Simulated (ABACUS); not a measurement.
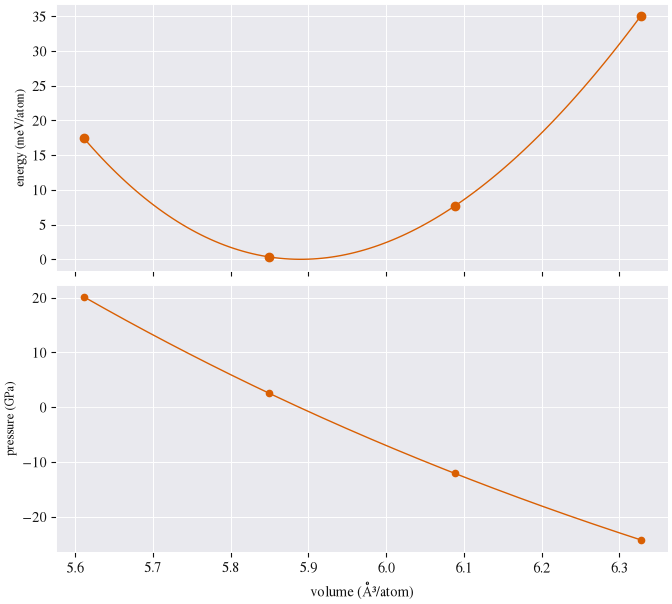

The picture above shows the energy and pressure against volume for BN, space group P6_3mc (No. 186).

Structure:
```xyz
4
Lattice="2.5539 0.0000 0.0000 -1.2770 2.2118 0.0000 0.0000 0.0000 4.2269" Properties=species:S:1:pos:R:3 pbc="T T T"
N     0.0000    1.4745    0.5295
N     1.2770    0.7373    2.6430
B     0.0000    1.4745    2.1123
B     1.2770    0.7373    4.2257
```

How it was computed, with ABACUS 3.10.1: DFT in plane waves or numerical atomic orbitals with pseudopotentials, no spin polarisation; energies at scaled volumes of the given cell, shape and fractions fixed, counted from the fit's minimum, third-order Birch-Murnaghan fit. Level: r2SCAN.

- k mesh: 8×8×4
- occupations: Fermi–Dirac
- smearing width: 0.05 eV
- potentials: SG15 ONCV 1.2 PBE
- wave cutoff: 1320 eV
- density cutoff: 5279 eV
- program settings: basis pw

Q: How stiff is the solid, and where is its volume at rest?

A: A third-order Birch–Murnaghan fit gives V0 = 5.89 Å³/atom, B0 = 390 GPa and B′ = 4.1.

Q: What does the pressure do across the range?

A: It falls from 20.17 GPa at volume 5.6110 Å³/atom to −24.21 GPa at 6.3273 Å³/atom, and changes sign near 5.89 Å³/atom.

Keep in mind: shape and atomic fractions are frozen while scaling, which makes layered, chain and framework solids too stiff.

Run times: 4 of the runs behind this (r2SCAN equation of state; inputs of 4 atoms) took 4.5 to 9.2 s of wall time each, on 4 MPI ranks of AMD EPYC 9R45 (Zen 5). The hosts were shared with other jobs, which can slow a run.
